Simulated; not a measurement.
# Charge state 0 of V_P in SrCd2P2 (P-3m1), part 2 of 2

One charge state (0) of a vacancy in SrCd2P2 (P-3m1), run in a cell of 40 host atoms with 1 P taken out.

Plane-wave PAW DFT, PBEsol; relaxation and single points of a defect supercell.

So far: The structure; Relaxation, PBEsol.

## 2. Relaxation, PBEsol (continued)

Level of this step: plane-wave PAW DFT, PBEsol; relaxation of all atoms of a defect supercell.

Step by step:

| step | energy less that of the first step (eV) | largest force component (eV/Å) |
| --- | --- | --- |
| 1 | 0.0000 | 1.0996 |
| 2 | -1.1391 | 0.3281 |
| 3 | -1.2641 | 0.2551 |
| 4 | -1.2926 | 0.0774 |
| 5 | -1.2957 | 0.0341 |
| 6 | -1.2974 | 0.0064 |

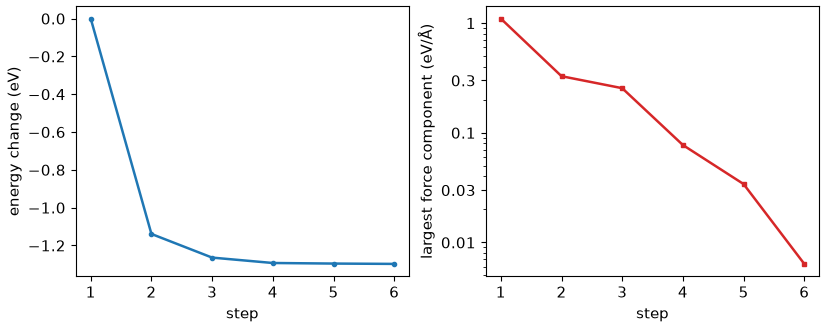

Energy and largest force along the relaxation.

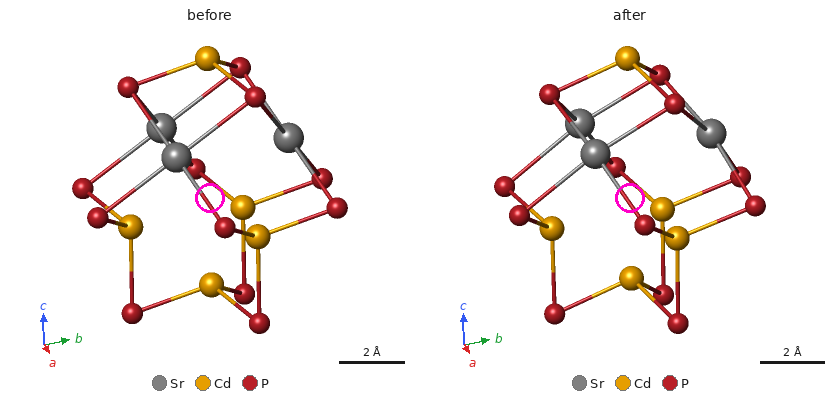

Before and after: the atoms that start within 5 Å of the centre. P24, which moves most, is ringed if it is among them. A ring with no atom in it marks the empty centre.

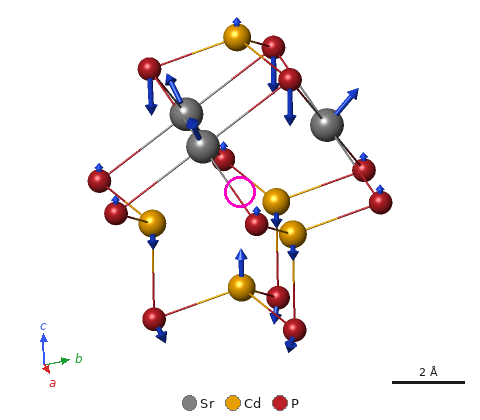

Displacements in the relaxation from the typed sites near the centre, exaggerated, the mean shift taken out; the longest in the cell stands for 0.24 Å. A ring marks the centre wherever it is empty.

The atoms that moved most (Å, from the sites as typed, ahead of the random displacement, the mean shift of all atoms taken out):

| atom | dx | dy | dz | length |
| --- | --- | --- | --- | --- |
| P24 | 0.000 | 0.000 | -0.243 | 0.243 |
| P10 | 0.000 | 0.006 | -0.201 | 0.201 |
| P39 | -0.005 | -0.003 | -0.201 | 0.201 |
| P19 | 0.005 | -0.003 | -0.200 | 0.200 |
| Sr25 | 0.000 | 0.123 | 0.139 | 0.185 |
| Sr15 | -0.107 | -0.061 | 0.138 | 0.185 |
| Sr35 | 0.106 | -0.061 | 0.138 | 0.185 |
| Cd13 | 0.000 | 0.000 | 0.152 | 0.152 |

Final coordinates:

```xyz
39
Lattice="8.6185 0.0000 0.0000 -4.3092 7.4638 0.0000 0.0000 0.0000 14.3685" Properties=species:S:1:pos:R:3 pbc="T T T"
Sr   -0.0015   -0.0054    0.0705
Cd   -0.0019    2.4839    4.4864
Cd    2.1657    1.2458    2.6427
P     2.1518    1.2380    5.4243
P    -0.0017    2.5216    1.7346
Sr   -0.0019   -0.0055    7.1662
Cd   -0.0016    2.4904   11.6889
Cd    2.1020    1.2094    9.9196
P     2.1290    1.2244   12.6732
P    -0.0019    2.4883    8.8046
Sr   -2.1310    3.7409    0.0189
Cd   -2.1550    6.2134    4.4864
Cd   -0.0016    4.9705    2.7804
P    -2.1224    6.1948    1.7345
Sr   -2.2629    3.6652    7.3294
Cd   -2.1491    6.2102   11.6887
Cd   -0.0019    4.9703    9.8627
P    -0.0015    4.9702   12.6311
P    -2.1514    6.2115    8.8053
Sr    4.3077   -0.0347    0.0192
Cd    4.3076    2.4825    4.4244
Cd    6.4495    1.2459    2.6426
P     6.4630    1.2377    5.4249
P     4.3077    2.4823    1.5786
Sr    4.3070    0.1177    7.3299
Cd    4.3076    2.4827   11.8139
Cd    6.5126    1.2097    9.9196
P     6.4863    1.2246   12.6733
P     4.3073    2.4828    9.0428
Sr    2.1278    3.7408    0.0191
Cd    2.1520    6.2139    4.4862
Cd    4.3076    4.9558    2.6422
P     4.3074    4.9718    5.4243
P     2.1194    6.1949    1.7342
Sr    2.2591    3.6652    7.3296
Cd    2.1459    6.2104   11.6887
Cd    4.3073    5.0293    9.9196
P     4.3076    4.9985   12.6735
P     2.1475    6.2116    8.8048
```

The largest force component ends at 0.0064 eV/Å, within the tolerance of 0.02 eV/Å. The energy fell by 1.30 eV, counted from the randomly displaced start.

The atoms nearest to the centre after the run:

| atom | distance (Å) |
| --- | --- |
| Cd13 | 2.589 |
| Cd31 | 2.635 |
| Cd12 | 2.637 |
| Cd2 | 2.644 |
| Sr25 | 3.261 |
| Sr35 | 3.265 |
| Sr15 | 3.268 |
| P39 | 4.235 |
| P19 | 4.238 |
| P10 | 4.241 |

## 3. Single point

The relaxed structure is kept and the sampling changed to a 2×2×2 shifted mesh. This run also reports how far each state near the gap is spread, and the spin density at the nuclei.

The sampling is now a 2×2×2 shifted mesh.

The input, q0_M1.point/input.yaml:

```yaml
crystal:
  checkpoint: "../q0_M1.relax.run"
  host: checkpoint
basis:
  ecutwfc: 420
  xc_grid: 2
hamiltonian:
  xc: pbesol
kpoints:
  mp_grid: { grid: [2, 2, 2], shift: [0.5, 0.5, 0.5] }
magnetization:
  spin_polarized: true
  initial_magnetization: 1
  spin_locking: { lock_magnetization: hard }
scf:
  occupations: { method: fermi_dirac, width: 0.01 }
  max_iter: 100
output:
  forces: true
  eigenvalues: true
  charged_corrections:
    epsilon: [12.06, 12.06, 10.95]
    static_epsilon: [18.72, 18.72, 23.6]
    defect_position: [0.333333, 0.666667, 0.372837]
  eigenstates: { localisation: true }
  populations: true
  efg: {}
checkpoint:
  read: "../q0_M1.relax.run"
  write: "../q0_M1.point.run"
  compress: false
  write_wavefunctions: false
  write_every: 100000
```

Run with:

```sh
> dft run input.yaml --threads 4 --pin off --max-ram 6594MiB --backend cpu --events-out ev --progress --plain --runs-dir out
```

Numbers of over 12 decimals in the logs are rounded to 6 here.

The program printed:

```text
[...]
crystal.checkpoint: the structure is that of <dir>, a `relax` run, at its step 6: its result, under pbesol at a charge of 0 e; 39 atoms read, 0 with a starting moment; crystal.structure_sha256 for this input is
Sr, Cd: output.efg is read without spin–orbit coupling, which moves field gradients at and beside such atoms by some per cent and up to a factor of two; PAW files take it under magnetization.noncollinear and magnetization.spin_orbit
[...]
Crystal: 39 atoms, lattice volume = 924.281 Å³
Basis set: ecut = 420 eV, 18007 PW (Γ), exchange–correlation on 120×120×200 points (8 copies of the dense FFT grid, shifted against one another)
Bands: 286, of which v1, the nominal top of the filled ones, is band 238 counted from 1 (237 counted from 0)
Symmetry: 1 space group operations
[...]
k-points: 4 of 8 (time reversal used)
[...]
Stability of the state it starts from, as read at its close in the collinear treatment: not read negative (Ritz values of 1 − χ₀K, real part plus size of imaginary part, from 1.1 to 1.8, by its mixing steps under no symmetry); [...]
Starting moments: Σ|m| = 1 μB on 39 of 39 sites; this step starts from the density that it was given
[...]
iter 1 solved again at ethr=4.23e-4 eV; its pass at ethr=3.10e-3 eV (dr2=2.01e0 eV) is discarded
[...]
SCF iter  10: F=-170004.879641 eV  HF=-170004.879641 eV  |F-HF|=4.69e-9  |Δ(HF+E_count)|=   1.02e-8  Δρ=5.93e-7 (↑5.89e-7 ↓5.93e-7)  dr2=1.65e-8  dr2_m=9.45e-11  M=1.000 μB ∫|m|=1.029 μB  ethr=2.11e-11  ⟨swp⟩=3.2  Hψ=6122  notcnv=0
SCF 1 converged in 10 iterations: F = -170004.879641 eV  dr2 = 1.65e-8
[...]
SCF converged after 10 iterations
[...]
Magnetization: 1.0000 μB (238.0000 up, 237.0000 down)
Absolute magnetization: 1.0344 μB (∫|ρ↑−ρ↓|, with the PAW one-centre terms)
[...]
Per-site moments (μB) at R_I (Å): [(0.010651, 1.247955), (0.036003, 1.096851), (0.0011545, 1.102958), [... 36 left out ...]
Free energy (F): -170004.879641 eV
[...]
Internal energy: -170004.879631 eV  (E = F + TS)
E sigma→0 (E₀):  -170004.879636 eV
Entropy (-TS):   -0.000010 eV (-0.000 meV/atom)
Fermi energy:    10.616133 (↑ 10.785096, ↓ 9.983257) eV
[...]
--- Forces (eV/Å), atoms counted from 1 ---
  atom   1  Sr    -0.00620459     0.00413595     0.00317417
  atom   2  Cd    -0.00374375     0.30150257     0.24946439
  [... 7 atoms left out ...]
  atom  10  P      0.02083518    -0.02366270     1.06228989
  [... 1 atom left out ...]
  atom  12  Cd     0.24888940    -0.14276661     0.25816351
  atom  13  Cd    -0.00057036     0.00079577     0.38236900
  [... 1 atom left out ...]
  atom  15  Sr     0.13477262     0.10318551    -0.67487853
  [... 3 atoms left out ...]
  atom  19  P      0.00370060    -0.00263032     1.01530089
  [... 5 atoms left out ...]
  atom  25  Sr    -0.02115370    -0.16893512    -0.67638785
  [... 5 atoms left out ...]
  atom  31  Cd    -0.26380070    -0.14757127     0.24873676
  [... 3 atoms left out ...]
  atom  35  Sr    -0.17326585     0.09988705    -0.68888168
  [... 3 atoms left out ...]
  atom  39  P      0.03152919    -0.00602131     1.06249013
  max |Σ_I F_I| component: 1.34e-5 eV/Å
--- PAW observables at the nuclei: V_zz in 10²¹ V/m², potentials from the cell's mean, atoms counted from 1 ---
  [... 2 lines on atoms farther from the defect left out ...]
  atom   2  Cd V_zz =    +6.458316   η = 0.0764   by run symmetry: allowed
            electrostatic potential = -7706.006186 V   contact ρ = 1034405.714150 e/Å³   contact ρ_s (e/Å³): all electrons +7.205822, valence +7.139132
  [... 14 lines on atoms farther from the defect left out ...]
  atom  10  P  V_zz =    +1.953810   η = 0.4688   by run symmetry: allowed
[...]
atom  12  Cd V_zz =    +7.299035   η = 0.0272   by run symmetry: allowed
[...]
atom  13  Cd V_zz =    -0.431374   η = 0.4059   by run symmetry: allowed
[...]
atom  15  Sr V_zz =    +3.429414   η = 0.2777   by run symmetry: allowed
[...]
atom  19  P  V_zz =    +1.969557   η = 0.6917   by run symmetry: allowed
[...]
atom  25  Sr V_zz =    +3.429853   η = 0.2773   by run symmetry: allowed
[...]
atom  31  Cd V_zz =    +6.466368   η = 0.0745   by run symmetry: allowed
[...]
atom  35  Sr V_zz =    +3.462282   η = 0.5179   by run symmetry: allowed
[...]
atom  39  P  V_zz =    +1.954387   η = 0.4682   by run symmetry: allowed
[...]
--- Band table (eV; the first three rows and the last of 8) ---
[...]
[... further k-points left out ...]
--- Löwdin populations: 39 sites ---
  site symbol       q [e]    m [muB]
     0     Sr      8.4633     0.0058
     1     Cd     19.0525     0.0820
  [... 7 atoms left out ...]
     9      P      6.5094     0.0104
  [... 1 atom left out ...]
    11     Cd     19.0614     0.0760
    12     Cd     19.0121     0.0255
  [... 1 atom left out ...]
    14     Sr      8.5033     0.0147
  [... 3 atoms left out ...]
    18      P      6.5060     0.0076
  [... 5 atoms left out ...]
    24     Sr      8.5033     0.0147
  [... 5 atoms left out ...]
    30     Cd     19.0524     0.0819
  [... 3 atoms left out ...]
    34     Sr      8.5124     0.0295
  [... 3 atoms left out ...]
    38      P      6.5095     0.0104
  spilling = 0.014782 (of n_electrons = 475.000000)
```

Elapsed: 2.7 min, on 4 threads of Arm Neoverse V2, shared host; peak memory 5 GiB.

The column dr2 measures how far the density is from self-consistency, as an energy; F and HF (Harris–Foulkes) agree once it is small.

Under PBEsol at a 2×2×2 shifted mesh the largest force component on this structure is 1.09 eV/Å, so it isn't at rest in these settings.

States next to the filling edge at the first k-point, on the run's own zero (eigenstates.tsv). The participation number counts the atoms that a state is spread over, of 39; bands count from 0.

| spin | band | energy (eV) | occupation | participation | largest share on | share |
| --- | --- | --- | --- | --- | --- | --- |
| down | 231 | 8.424 | 1.00 | 21.4 | P29 | 0.10 |
| down | 232 | 8.502 | 1.00 | 22.8 | P38 | 0.10 |
| down | 233 | 8.574 | 1.00 | 17.4 | P5 | 0.12 |
| down | 234 | 8.679 | 1.00 | 17.6 | P23 | 0.13 |
| down | 235 | 8.887 | 1.00 | 24.2 | P23 | 0.07 |
| down | 236 | 9.435 | 1.00 | 14.9 | Cd13 | 0.12 |
| down | 237 | 10.532 | 0.00 | 11.7 | Cd31 | 0.18 |
| down | 238 | 11.128 | 0.00 | 27.8 | Cd12 | 0.07 |
| down | 239 | 11.213 | 0.00 | 25.2 | Cd12 | 0.08 |
| down | 240 | 11.369 | 0.00 | 32.2 | P24 | 0.05 |
| down | 241 | 11.437 | 0.00 | 32.1 | Sr35 | 0.05 |
| up | 232 | 8.490 | 1.00 | 22.6 | P38 | 0.10 |
| up | 233 | 8.552 | 1.00 | 17.7 | P5 | 0.12 |
| up | 234 | 8.659 | 1.00 | 18.0 | P23 | 0.12 |
| up | 235 | 8.864 | 1.00 | 24.3 | P23 | 0.07 |
| up | 236 | 9.335 | 1.00 | 15.7 | Cd13 | 0.11 |
| up | 237 | 10.371 | 1.00 | 11.2 | Cd31 | 0.19 |
| up | 238 | 11.043 | 0.00 | 20.8 | Cd12 | 0.11 |
| up | 239 | 11.130 | 0.00 | 25.8 | Sr25 | 0.08 |
| up | 240 | 11.335 | 0.00 | 32.3 | P24 | 0.06 |
| up | 241 | 11.410 | 0.00 | 30.6 | Cd27 | 0.06 |
| up | 242 | 11.440 | 0.00 | 28.3 | P10 | 0.07 |

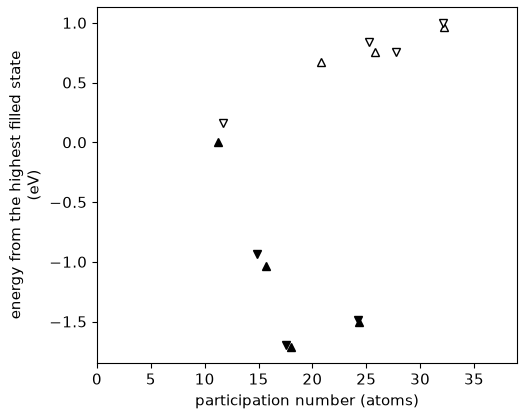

States next to the filling edge at the first k-point: energy against spread. Filled marks are occupied, open marks empty; triangles up and down are the spins.

Valence electrons by atom (Löwdin), nearest atoms first, with the excess over far atoms of the same element, which can also hold differences between inequivalent host sites (the log counts sites from 0):

| atom | distance from the centre (Å) | electrons | excess |
| --- | --- | --- | --- |
| Cd13 | 2.59 | 19.012 | 0.142 |
| Cd31 | 2.64 | 19.052 | 0.182 |
| Cd12 | 2.64 | 19.061 | 0.191 |
| Cd2 | 2.64 | 19.053 | 0.182 |
| Sr25 | 3.26 | 8.503 | 0.043 |
| Sr35 | 3.27 | 8.512 | 0.052 |
| Sr15 | 3.27 | 8.503 | 0.043 |
| P39 | 4.24 | 6.509 | 0.015 |

The atoms' spheres hold 0.38 of the 1 μB, none over 0.04 μB.

Isotropic hyperfine couplings from the contact spin densities (Fermi contact term with core polarisation, no dipolar part), the largest:

| atom | isotope | distance from the centre (Å) | contact spin density (e/Å³) | A (MHz) |
| --- | --- | --- | --- | --- |
| Cd12 | 111Cd | 2.64 | 7.52 | -1060.4 |
| Cd2 | 111Cd | 2.64 | 7.21 | -1016.6 |
| Cd31 | 111Cd | 2.64 | 7.20 | -1015.9 |
| Cd13 | 111Cd | 2.59 | 1.94 | -273.6 |
| P4 | 31P | 4.31 | 0.820 | 220.1 |
| P33 | 31P | 4.31 | 0.820 | 220.1 |
| Cd27 | 111Cd | 6.26 | 1.55 | -218.9 |
| Cd21 | 111Cd | 5.06 | 1.06 | -149.5 |
| P23 | 31P | 4.30 | 0.539 | 144.7 |
| P10 | 31P | 4.24 | 0.423 | 113.5 |

From the caveats of place-levels on the PBEsol run of this state at a 2×2×2 shifted mesh, each cut to its opening words:

- charge 0 (1 μB): a band-filling correction moves a carrier to the host's band edge, which changes its energy by -0.178 eV
- charge 0 (1 μB): its alignment with the host at atomic sites is doubtful: the mean over the far sites moves by +0.1352 eV from their farther parts to their nearer, more than [...]
- charge 0 (1 μB): its sublattices stand up to 0.0434 Å off the host's, which by the two runs' forces adds about +0.08 eV to its energy against the host's, and moves the band [...]
- charge 0 (1 μB): its displacements don't fall off away from the defect: farther atoms stand 0.067 Å off the host's places
- charge 0 (1 μB): its moments are held at its close (magnetization.spin_locking), by a field of 0.084 eV a Bohr magneton, and its energy and levels are of the state that this [...]

## 4. What came out

| Item | Value |
| --- | --- |
| charge | 0 |
| total moment | 1.00 μB, locked in the input |
| energy gained in the first finished relaxation of this state as set up | 1.30 eV, from the randomly displaced start |
| largest displacement from the ideal sites | 0.24 Å |
| atoms nearest to the centre | Cd 2.59, Cd 2.64, Cd 2.64, Cd 2.64, Sr 3.26, Sr 3.27, Sr 3.27 Å |
| states at the filling edge | highest filled above lowest empty |

At charge 0 the cell relaxes by 1.30 eV from its start (a figure that depends in part on that start) in its first finished relaxation; after the last one (PBEsol) atoms stand up to 0.24 Å from the ideal sites. place-levels (PBEsol) holds charge 0 at 1 μB, and puts (+1/0) at 0.85 eV (with band filling) above the valence top, with a gap of 0.69 eV. The energy fell by 1.297 eV from the randomly displaced start; against the sites as typed, P24 ends farthest off, by 0.24 Å, once the mean shift is taken out. Under PBEsol at a 2×2×2 shifted mesh, the highest filled level lies above the lowest empty one, over k-points or spin channels, under a smearing of 0.01 eV. Under PBEsol at a 2×2×2 shifted mesh, the place-levels run that reads this state adds a band-filling term of -0.18 eV, which it does where it finds carriers beyond a band edge of the host. Under PBEsol the spin or a carrier reads as spread out; as far as it is, those hyperfine couplings shrink as the cell grows and aren't those of a centre alone. Keep in mind: the images are only 8.6 Å apart; PBEsol makes the gap too small and tends to spread out bound carriers; spin–orbit coupling, which can matter with heavy atoms, is left out; force components of up to 1.09 eV/Å remain in a run at the final settings.

[Logs are printed without paths, hosts, clocks, repeated set-up lines and the standing remarks that a program may print on its own settings, such as how far it seeks lower states.]

[Hosts, paths, dates, database ids (printed as entryN), source tags and the programs' standing remarks are cut or masked in the printed files.]

[A defect's name tells the site on which it was built; relaxed atoms can leave that site.]

[For some hosts the program warned that the k-mesh of the response run may be too coarse for force constants and the static dielectric constant; such warnings are not shown here.]
